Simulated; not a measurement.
# Magnetic order in a calculation of LuZnFeO₄

LuZnFeO₄, trigonal, space group R3m (No. 160). Collinear spins, LDA+U. Arrows show the moments; their direction in space is only a way to draw them. Other atoms are drawn small. Thin lines mark a cell that repeats in the calculation.

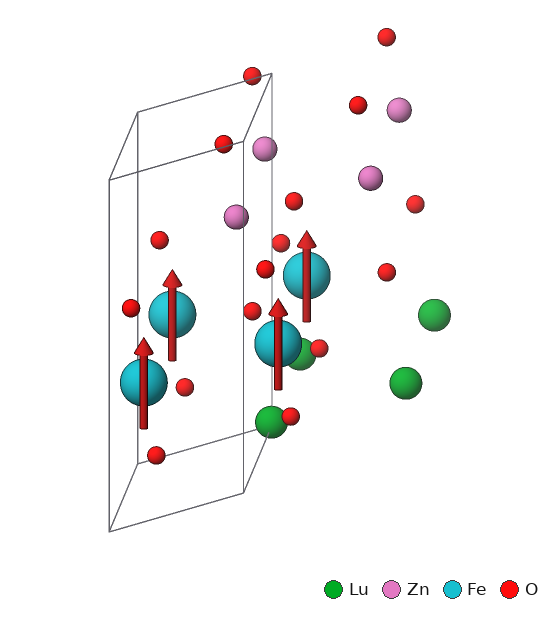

The Fe atoms carry 3.87 μB each, as the program attributes them to the atoms. Weaker moments, up to 0.33 μB on O, have no arrow. The cell that ran holds one such atom, so the moments of all Fe atoms are parallel by construction. One run doesn't tell whether another order has a lower energy.

Cost of the run (SCF, LDA+U, spin-polarised, LuZnFeO4, 7 atoms, k-mesh 8×8×8, cutoff 420 eV): 87 s of wall time on 4 threads of Arm Neoverse V1, shared host.
